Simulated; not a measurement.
**Single-point calculation, with input and output: GdPtSi**

GdPtSi (I4₁md, 6 atoms in the cell), computed with DFT PBEsol, scalar-relativistic, plane waves, PAW, spin-polarised.

The structure derives from a Materials Project entry. Figures and captions count atoms from 1; the log counts them from 0 in places.

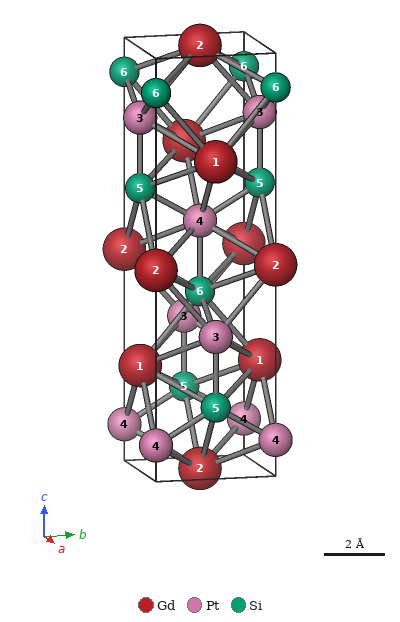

Figure 1. The input geometry (ball-and-stick view of the cell 2 times as large as that of the calculation, set on its symmetry axes, seen slightly off an axis; atoms are numbered from 1 in the order of the input). An atom can appear more than once, as a periodic image. Near neighbours in the periodic cell (some may lie outside the picture): Gd has 6 Pt at 3.14 to 3.18 Å and 6 Si at 3.15 to 3.20 Å; Pt has 6 Gd at 3.14 to 3.18 Å and 3 Si at 2.39 to 2.40 Å; Si has 6 Gd at 3.15 to 3.20 Å and 3 Pt at 2.39 to 2.40 Å.

Input file:
```yaml
crystal:
  lattice:
    - [-2.07182607, 2.07182607, 7.202244]
    - [2.07182607, -2.07182607, 7.202244]
    - [2.07182607, 2.07182607, -7.202244]
  atoms:
    - { symbol: Gd, position: [0.24959843, 0.74959843, 0.5], spin: 7.0 }
    - { symbol: Gd, position: [0.49959843, 0.49959843, 0.0], spin: 7.0 }
    - { symbol: Pt, position: [0.83560954, 0.33560954, 0.5] }
    - { symbol: Pt, position: [0.08560954, 0.08560954, 0.0] }
    - { symbol: Si, position: [0.66879303, 0.16879303, 0.5] }
    - { symbol: Si, position: [0.91879303, 0.91879303, 0.0] }
basis:
  ecutwfc: 420
kpoints:
  mp_grid: { grid: [6, 6, 6] }
hamiltonian:
  xc: pbesol
scf:
  occupations: { method: gaussian, width: 0.1 }
  lower_state_search: "off"
output:
  forces: true
  stress: true
  eigenvalues: true
  populations: true
  hubbard: { sites: [{ species: Gd, l: f }] }
magnetization:
  spin_polarized: true
```

Machine: 8 threads of Arm Neoverse V1, 24 GiB of memory available, shared host.

Launched with:
```bash
dft run input.yaml --threads 8 --pin off --max-ram 14336MiB --backend cpu --events-out ev --progress --plain --runs-dir out
```

The program's output:
```
basis.fft_grid_basis auto: the FFT boxes are laid along the combinations [[1, 0, 1], [0, 1, 1], [0, 0, 1]] of the cell's own vectors, 4.144, 4.144 and 7.775 Å long. The dense box has 30×30×54 points. Along the cell's own vectors, as sized, it would have 54×54×54, 3.24 times as many. Of the 8 symmetry operations that the crystal satisfies within crystal.symmetry.tolerance (time reversal apart; of a slab, those that keep its plane) the dense box along the cell's own vectors carries 8, and the one as laid loses 6 of those. basis.fft_grid_basis: typed keeps the cell's own vectors: state it where this run's energies or levels are differenced outside the engine with another run's, or held beside a run that keeps those vectors.
Gd: projections on atomic orbitals take those of the free atom [Kr 4d10] 4f7 5s2 5p6 5d1 6s2, of charge +0.00 (hamiltonian.pseudopotentials.projection_atoms); the dataset's partial waves leave at most 2.5e-4 of an orbital's norm unspanned inside its sphere
Engine: dft, aarch64-unknown-linux-gnu
Pseudopotentials: kind: paw
Pseudopotential: Gd, paw, valence charge 18, recommended cutoff 420 eV (normal), Gd.paw
Pseudopotential: Pt, paw, valence charge 18, recommended cutoff 420 eV (normal), Pt.paw
Pseudopotential: Si, paw, valence charge 4, recommended cutoff 420 eV (normal), Si.paw
Functional definition: PBEsol
  exchange = pbesol_x
  correlation = pbesol_c
Crystal: 6 atoms, lattice volume = 123.661 Å³
Basis set: ecut = 420 eV, 2405 PW (Γ), FFT grids on a1+a3, a2+a3, a3, exchange–correlation on 60×60×108 points (8 copies of the dense FFT grid, shifted against one another)
Bands: 57, of which v1, the nominal top of the filled ones, is band 40 counted from 1 (39 counted from 0)
Symmetry: 8 space group operations
Space group: I41md (ITA 109), of the structure as read, at distance tolerance 5.0e-5 Å
Magnetic group: BNS 109.239 (UNI 899), of the structure as read, at distance tolerance 5.0e-5 Å
k-points: 30 of 216 (time reversal used)
Non-local potential: Gd, projectors of the file, l = 0: 3, l = 1: 2, l = 2: 2, l = 3: 3
Non-local potential: Pt, projectors of the file, l = 0: 3, l = 1: 2, l = 2: 2, l = 3: 1
Non-local potential: Si, projectors of the file, l = 0: 2, l = 1: 2, l = 2: 2
PAW form: soft (Blöchl's): semilocal exchange-correlation on the pseudo side does not see the compensation charge
PAW frozen core: Gd, regenerated for the run's functional, and the local potential with it (the file was generated under x = pbe(κ = 0.804, μ = 0.2195149727645171), c = pbe(β = 0.06672455060314922))
PAW frozen core: Pt, regenerated for the run's functional, and the local potential with it (the file was generated under x = pbe(κ = 0.804, μ = 0.2195149727645171), c = pbe(β = 0.06672455060314922))
PAW frozen core: Si, regenerated for the run's functional, and the local potential with it (the file was generated under x = pbe(κ = 0.804, μ = 0.2195149727645171), c = pbe(β = 0.06672455060314922))
PAW one-centre angular grid: Gd, 590 points (default); XC on 64 Gauss nodes
PAW one-centre angular grid: Pt, 590 points (default); XC on 64 Gauss nodes
PAW one-centre angular grid: Si, 110 points (default); XC on 64 Gauss nodes
Initial density: superposition of atomic densities (chi_scale 0.1, normalization cell, long waves kept (reshape's long-wave potential 0.00 eV rms))
Starting moments: Σ|m| = 14 μB on 2 of 6 sites
Initial wavefunctions: pseudopotential atomic-orbital guess
Functional: x = pbesol(κ = 0.804, μ = 0.12345679012345678), c = pbesol(β = 0.046)
SCF iter   1: F=—  HF=-44509.446571 eV  |F-HF|=—  |Δ(HF+E_count)|=         —  Δρ=6.10e-1 (↑2.61e-1 ↓6.10e-1)  dr2=1.25e3  dr2_m=5.03e1  M=1.867 μB ∫|m|=1.986 μB  β_m=0.02  ethr=3.10e-3  ⟨swp⟩=6.0  Hψ=12126  notcnv=0  defer=10
Mixer restart at iter 1: flushing history
preconditioner: auto → Kerker (q_TF=auto, 2.537 Å⁻¹)  [metal: Δε(μ)=0.019 eV  Ē_g=9.570 eV  σ=0.100 eV  W_gap=0.11  n_scr=32 (ndim 8)  ℏωp=25.9 eV  f_vac=0.000  D(μ)=6.31/eV (n_scr^D=54)]
spin=Collinear: Kerker preconditioning applied to the charge; magnetization (m = ρ↑ − ρ↓) channel mixes plain (no charge-response kernel on spin).
SCF iter   2: F=—  HF=-44484.335230 eV  |F-HF|=—  |Δ(HF+E_count)|=    2.51e1  Δρ=2.44e-1 (↑2.18e-1 ↓2.44e-1)  dr2=3.95e2  dr2_m=5.15e0  M=7.987 μB ∫|m|=8.073 μB  β_m=0.05  ethr=3.10e-3  ⟨swp⟩=3.0  Hψ=6904  notcnv=0  defer=430
Mixer restart at iter 2: flushing history
SCF iter   3: F=—  HF=-44476.774019 eV  |F-HF|=—  |Δ(HF+E_count)|=    7.56e0  Δρ=2.22e-1 (↑1.73e-1 ↓2.22e-1)  dr2=4.54e1  dr2_m=3.83e1  M=15.093 μB ∫|m|=15.140 μB  β_m=0.15  ethr=3.10e-3  ⟨swp⟩=3.5  Hψ=7018  notcnv=0  defer=420
Mixer restart at iter 3: flushing history
SCF iter   4: F=—  HF=-44474.798360 eV  |F-HF|=—  |Δ(HF+E_count)|=    1.98e0  Δρ=1.91e-1 (↑1.50e-1 ↓1.91e-1)  dr2=3.68e1  dr2_m=2.81e1  M=14.840 μB ∫|m|=14.896 μB  β_m=0.25  ethr=3.10e-3  ⟨swp⟩=2.8  Hψ=4815  notcnv=0  defer=279
Mixer restart at iter 4: flushing history
SCF iter   5: F=—  HF=-44471.988943 eV  |F-HF|=—  |Δ(HF+E_count)|=    2.81e0  Δρ=1.46e-1 (↑1.16e-1 ↓1.46e-1)  dr2=2.53e1  dr2_m=1.61e1  M=14.496 μB ∫|m|=14.563 μB  β_m=0.47  ethr=3.10e-3  ⟨swp⟩=2.0  Hψ=5349  notcnv=0  defer=279
Mixer restart at iter 5: flushing history
SCF iter   6: F=—  HF=-44468.446430 eV  |F-HF|=—  |Δ(HF+E_count)|=    3.54e0  Δρ=8.56e-2 (↑6.71e-2 ↓8.56e-2)  dr2=1.22e1  dr2_m=4.98e0  M=14.172 μB ∫|m|=14.239 μB  β_m=0.95  ethr=3.10e-3  ⟨swp⟩=2.5  Hψ=6513  notcnv=0  defer=290
Mixer restart at iter 6: flushing history
SCF iter   7: F=—  HF=-44466.694741 eV  |F-HF|=—  |Δ(HF+E_count)|=    1.75e0  Δρ=2.54e-2 (↑1.69e-2 ↓2.54e-2)  dr2=2.00e0  dr2_m=1.62e-1  M=14.023 μB ∫|m|=14.097 μB  β_m=0.30  ethr=3.10e-3  ⟨swp⟩=2.9  Hψ=6066  notcnv=0  defer=278
Mixer restart at iter 7: flushing history
spin-set hold released at iteration 7 (site moments contracting): the magnetisation degrees of freedom join the quasi-Newton model from the next iteration; the mixer history was flushed
SCF iter   8: F=—  HF=-44470.078837 eV  |F-HF|=—  |Δ(HF+E_count)|=    3.38e0  Δρ=2.02e-2 (↑1.02e-2 ↓2.02e-2)  dr2=4.36e-1  dr2_m=1.54e-1  M=14.090 μB ∫|m|=14.169 μB  β_m=0.65  ethr=2.50e-3  ⟨swp⟩=2.3  Hψ=5938  notcnv=0  defer=283
SCF iter   9: F=—  HF=-44473.658200 eV  |F-HF|=—  |Δ(HF+E_count)|=    3.58e0  Δρ=6.54e-3 (↑6.54e-3 ↓6.41e-3)  dr2=2.65e-1  dr2_m=8.42e-4  M=14.137 μB ∫|m|=14.235 μB  β_m=0.61  ethr=5.45e-4  ⟨swp⟩=2.1  Hψ=6264  notcnv=0  defer=297
SCF iter  10: F=—  HF=-44473.604162 eV  |F-HF|=—  |Δ(HF+E_count)|=   5.40e-2  Δρ=2.15e-3 (↑2.15e-3 ↓1.90e-3)  dr2=2.29e-2  dr2_m=1.88e-4  M=14.144 μB ∫|m|=14.237 μB  β_m=0.72  ethr=3.31e-4  ⟨swp⟩=2.1  Hψ=5270  notcnv=0  defer=289
SCF iter  11: F=—  HF=-44473.602064 eV  |F-HF|=—  |Δ(HF+E_count)|=   2.10e-3  Δρ=2.16e-3 (↑6.94e-4 ↓2.16e-3)  dr2=7.54e-3  dr2_m=8.50e-4  M=14.097 μB ∫|m|=14.181 μB  β_m=0.57  ethr=2.86e-5  ⟨swp⟩=2.0  Hψ=5796  notcnv=0  defer=285
SCF iter  12: F=—  HF=-44473.599350 eV  |F-HF|=—  |Δ(HF+E_count)|=   2.71e-3  Δρ=4.98e-4 (↑4.98e-4 ↓3.86e-4)  dr2=1.35e-3  dr2_m=2.44e-5  M=14.119 μB ∫|m|=14.206 μB  β_m=0.70  ethr=9.42e-6  ⟨swp⟩=2.0  Hψ=5404  notcnv=0  defer=285
SCF iter  13: F=—  HF=-44473.599538 eV  |F-HF|=—  |Δ(HF+E_count)|=   1.88e-4  Δρ=4.98e-4 (↑1.47e-4 ↓4.98e-4)  dr2=3.67e-4  dr2_m=7.04e-5  M=14.106 μB ∫|m|=14.191 μB  β_m=0.85  ethr=1.69e-6  ⟨swp⟩=2.0  Hψ=5053  notcnv=0  defer=285
SCF iter  14: F=—  HF=-44473.599535 eV  |F-HF|=—  |Δ(HF+E_count)|=   3.51e-6  Δρ=7.49e-5 (↑4.76e-5 ↓7.49e-5)  dr2=2.68e-5  dr2_m=1.02e-6  M=14.105 μB ∫|m|=14.190 μB  β_m=0.92  ethr=4.59e-7  ⟨swp⟩=2.2  Hψ=4422  notcnv=0  defer=285
SCF iter  15: F=—  HF=-44473.599527 eV  |F-HF|=—  |Δ(HF+E_count)|=   8.04e-6  Δρ=1.76e-5 (↑1.50e-5 ↓1.76e-5)  dr2=2.55e-6  dr2_m=6.16e-8  M=14.105 μB ∫|m|=14.189 μB  β_m=0.96  ethr=3.35e-8  ⟨swp⟩=2.0  Hψ=4124  notcnv=0  defer=285
SCF iter  16: F=-44473.599526 eV  HF=-44473.599526 eV  |F-HF|=1.85e-8  |Δ(HF+E_count)|=   5.73e-7  Δρ=2.80e-6 (↑2.27e-6 ↓2.80e-6)  dr2=5.25e-8  dr2_m=9.12e-10  M=14.105 μB ∫|m|=14.189 μB  ethr=1.25e-10  ⟨swp⟩=12.9  Hψ=18305  notcnv=0
SCF 1 converged in 16 iterations: F = -44473.599526 eV  dr2 = 5.25e-8
  greatest PAW one-centre occupation: 1.000 electrons in one spin orbital (limit 2), on the Pt atom at site 3 (counted from 0), in its partial waves of l = 0
```

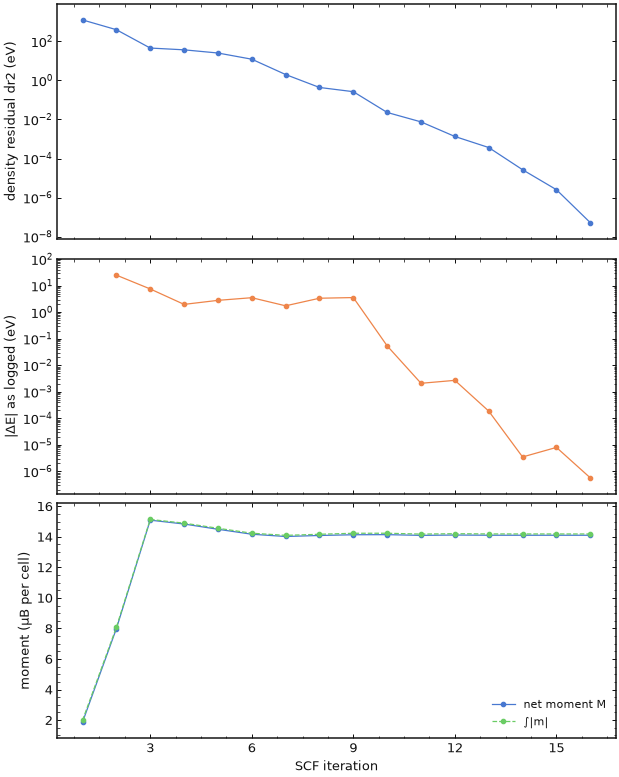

Figure 2. Convergence of the self-consistent field: density residual dr2, size of the energy change and magnetic moment against the SCF iteration. The residual falls at every step. The net moment goes from 1.9 to 14.1 μB per cell.

```
SCF converged after 16 iterations
Magnetization: 14.1046 μB (47.0523 up, 32.9477 down)
Absolute magnetization: 14.1911 μB (∫|ρ↑−ρ↓|, with the PAW one-centre terms)
Spin contamination: 0.0651 ħ² per cell (⟨S²⟩ above its minimum at these occupations)
Per-site moments (μB) at R_I (Å): [(6.954840948155034, 1.2960864684544118), (6.95484094815503, 1.2960864684544116), (-0.002172474412800446, 0.9872620133663711), (-0.0021724744128005383, 0.9872620133663711), (-0.010847290543298853, 0.9872620133663711), (-0.01084729054329868, 0.9872620133663711)]
Free energy (F): -44473.599526 eV
Harris-Foulkes:  -44473.599526 eV  (|F-HF|=1.85e-8)
Internal energy: -44473.582117 eV  (E = F + TS)
E sigma→0 (E₀):  -44473.590821 eV
Entropy (-TS):   -0.017409 eV (-2.902 meV/atom)
Fermi energy:    14.293615 eV
--- Per-component energies (eV) ---
  E_band       = -504.578546
  E_kinetic    = 2164.706031
  E_local      = -8526.136873  (includes V_loc(G=0)·N_el)
  E_nonlocal   = 1040.257049
  E_hartree    = 3412.945586
  E_xc         = -1096.051649
  E_vxc        = -1206.830239  (∫ρ·V_xc dr)
  E_paw        = -32326.072615  (= ΣΔE_a)
  E_vpaw       = -802.460380  (= ΣTr[D̂ρ^β])
  E_aug_tail   = 0.000401  (compensation charges beyond the density's cutoff)
  E_ewald      = -9145.189471
  E_core_change = 1.959425  (= ΣΔE_core)
  E_smearing   = -0.017409  (= −TS)
  E_closure    = 0.000000  (closes the sum)
  Σ components = -44473.599526   (vs F -44473.599526, Δ=0.00e0)
--- Forces (eV/Å), atoms counted from 1 ---
  atom   1  Gd    -0.00000000    -0.00000000    -0.03088044
  atom   2  Gd    -0.00000000    -0.00000000    -0.03088044
  atom   3  Pt    -0.00000000     0.00000000     0.01073447
  atom   4  Pt     0.00000000    -0.00000000     0.01073447
  atom   5  Si    -0.00000000    -0.00000000     0.02013068
  atom   6  Si     0.00000000     0.00000000     0.02013068
  max |Σ_I F_I| component: 3.06e-5 eV/Å
--- Stress (GPa, compression-positive) ---
       -3.956550      -0.000000      -0.000000
       -0.000000      -3.956550      -0.000000
       -0.000000      -0.000000      -3.944023
  P = ⅓ Tr σ = -3.9524 GPa (-39.524 kbar)
--- Band table (eV; the first three rows and the last of 60) ---
  k-point 0 ↑: bands = ["-84.3719", "-84.3718", "-38.6388", "-38.6361", "-38.6309", "-38.6309", "-38.4110", "-38.4110", "-30.5855", "-30.5786", "-8.1262", "-7.9675", "-7.9645", "-7.9645", "-7.9479", "-7.9479", "4.3096", "6.1129", "8.5695", "9.0099", "9.5160", "9.5160", "9.7536", "9.8292", "9.8562", "9.8573", "9.8573", "9.9264", "9.9264", "9.9288", "9.9329", "9.9535", "9.9564", "9.9564", "10.1623", "10.1623", "10.2845", "10.3997", "10.7786", "10.8452", "10.8452", "11.1349", "11.2116", "14.0169", "14.0169", "14.7221", "14.7873", "14.7873", "14.8547", "15.1133", "17.2864", "17.8589", "17.9609", "18.0027", "18.0317", "18.0317", "19.1847"]
  k-point 1 ↑: bands = ["-84.3719", "-84.3718", "-38.6385", "-38.6362", "-38.6313", "-38.6313", "-38.4113", "-38.4113", "-30.5831", "-30.5775", "-8.1070", "-7.9999", "-7.9886", "-7.9828", "-7.9730", "-7.9603", "4.7664", "6.2150", "8.7682", "9.1779", "9.3456", "9.6297", "9.8077", "9.8354", "9.8528", "9.8787", "9.8940", "9.9209", "9.9241", "9.9337", "9.9367", "9.9425", "9.9513", "9.9651", "10.0605", "10.1958", "10.3630", "10.3844", "10.5956", "10.8605", "10.9264", "11.0172", "11.3164", "12.9730", "13.2867", "13.8306", "14.1223", "15.0954", "15.7355", "16.2139", "16.5068", "16.8634", "17.7159", "18.1376", "18.3768", "18.6918", "19.0680"]
  k-point 2 ↑: bands = ["-84.3718", "-84.3718", "-38.6378", "-38.6365", "-38.6321", "-38.6321", "-38.4119", "-38.4118", "-30.5785", "-30.5757", "-8.0750", "-8.0504", "-8.0329", "-8.0320", "-8.0117", "-7.9753", "5.6115", "6.3752", "8.8016", "9.2438", "9.6205", "9.7795", "9.8046", "9.8625", "9.9013", "9.9062", "9.9249", "9.9274", "9.9362", "9.9375", "9.9459", "9.9678", "9.9740", "9.9792", "10.0417", "10.0830", "10.1571", "10.4415", "10.6882", "10.8968", "11.2114", "11.3562", "11.6483", "12.1402", "12.3391", "12.9996", "13.8232", "14.1166", "14.7847", "15.2115", "17.0983", "17.6089", "17.6283", "18.5949", "19.0064", "19.1759", "19.4499"]
  k-point 29 ↓: bands = ["-84.3717", "-84.3717", "-38.6366", "-38.6366", "-38.6322", "-38.6322", "-38.4117", "-38.4117", "-27.5388", "-27.5388", "-5.8466", "-5.8466", "-5.7527", "-5.7527", "-5.7166", "-5.7166", "5.1303", "5.1303", "8.9279", "8.9279", "9.6253", "9.6253", "10.4055", "10.4055", "10.9140", "10.9140", "10.9311", "10.9311", "12.6693", "12.6693", "13.8269", "13.8269", "14.8776", "14.8776", "14.9569", "14.9569", "15.0576", "15.0576", "15.0876", "15.0876", "15.1228", "15.1228", "15.1303", "15.1303", "15.1954", "15.1954", "15.5788", "15.5788", "15.6587", "15.6587", "18.4388", "18.4388", "18.5257", "18.5257", "18.7486", "18.7486", "19.8853"]
--- Löwdin populations: 6 sites ---
  site symbol       q [e]    m [muB]
     0     Gd     17.6627     7.0703
     1     Gd     17.6627     7.0703
     2     Pt     17.7158    -0.0050
     3     Pt     17.7158    -0.0050
     4     Si      4.4045    -0.0178
     5     Si      4.4045    -0.0178
  spilling = 0.005422 (of n_electrons = 80.000000)
--- Occupation matrices: 2 shells (Löwdin-built; ε = 2.00e-2, provisional) ---
  Gd0 f_4F: site group C2v (mm2)
  Gd0 f_4F up     Tr n = 6.9946  λ = 0.999 0.999 0.999 0.999 0.999 1.000 1.000  [7× z3 0.14 A1(0.29)]
  Gd0 f_4F dn     Tr n = 0.1416  λ = 0.014 0.015 0.016 0.018 0.020 0.021 0.037  [7× z3 0.14 A1(0.29)]
  Gd1 f_4F: site group C2v (mm2)
  Gd1 f_4F up     Tr n = 6.9946  λ = 0.999 0.999 0.999 0.999 0.999 1.000 1.000  [7× z3 0.14 A1(0.29)]
  Gd1 f_4F dn     Tr n = 0.1416  λ = 0.014 0.015 0.016 0.018 0.020 0.021 0.037  [7× z3 0.14 A1(0.29)]
  Tr n, λ and their labels are of the run-group-symmetrised matrices; stabiliser: 8 of 16 elements of G0×{1,Θ} (closed), max defect 4.1e-15 at τ = 4.2e-3
```

File populations.tsv:
```
# site	symbol	l	j	q_up	q_dn
# orbitals = lowdin
# n_electrons = 80.000000
# spilling = 0.005422
# projection_atom_Gd: [Kr 4d10] 4f7 5s2 5p6 5d1 6s2
0	Gd	0_5S	-	0.987139	0.989651
0	Gd	0_6S	-	0.271247	0.253205
0	Gd	1_5P	-	2.994435	2.989595
0	Gd	2_5D	-	1.119088	0.922133
0	Gd	3_4F	-	6.994591	0.141641
1	Gd	0_5S	-	0.987139	0.989651
1	Gd	0_6S	-	0.271247	0.253205
1	Gd	1_5P	-	2.994435	2.989595
1	Gd	2_5D	-	1.119088	0.922133
1	Gd	3_4F	-	6.994591	0.141641
2	Pt	0_5S	-	0.977030	0.976710
2	Pt	0_6S	-	0.408724	0.416337
2	Pt	1_5P	-	2.992719	2.992044
2	Pt	2_5D	-	4.476972	4.475307
3	Pt	0_5S	-	0.977030	0.976710
3	Pt	0_6S	-	0.408724	0.416337
3	Pt	1_5P	-	2.992719	2.992044
3	Pt	2_5D	-	4.476972	4.475307
4	Si	0_3S	-	0.657369	0.668362
4	Si	1_3P	-	1.535999	1.542807
5	Si	0_3S	-	0.657369	0.668362
5	Si	1_3P	-	1.535999	1.542807
```

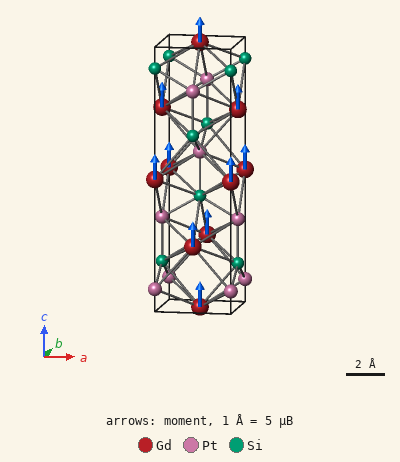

Figure 3. Magnetic moments of the sites as blue arrows (ball-and-stick view of the cell 2 times as large as that of the calculation, set on its symmetry axes, seen slightly off an axis); small moments hardly show. The run is collinear, so the axis drawn is arbitrary. Site moments: Gd1, Gd2 (6.95 μB). They are counted near the atoms and needn't add up to the moment of the cell. Atoms are counted from 1 in the order of the input.

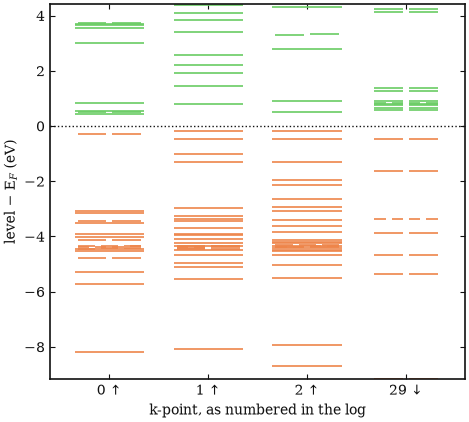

Figure 4. Kohn–Sham levels near the Fermi level (dotted) at the few k-points that the log prints; levels within 0.02 eV of each other stand side by side. The system is metallic on the full mesh.

Key numbers:

```csv
quantity,value
outcome,converged
space group (tolerance 0.01 Å),I4₁md (109)
electrons treated,80
free energy,−44473.5995 eV
Fermi energy,14.294 eV
gap on the k-point mesh,none (metallic)
net moment of the cell,14.10 μB
integrated absolute moment,14.19 μB
pressure,−3.95 GPa
largest force (length of the vector),0.031 eV/Å
wall time,12 s (CPU time 93 s)
peak memory,0.78 GiB
```

Remarks:

The electronic state found may not be the lowest one. Spin–orbit coupling is left out, which matters for Pt.
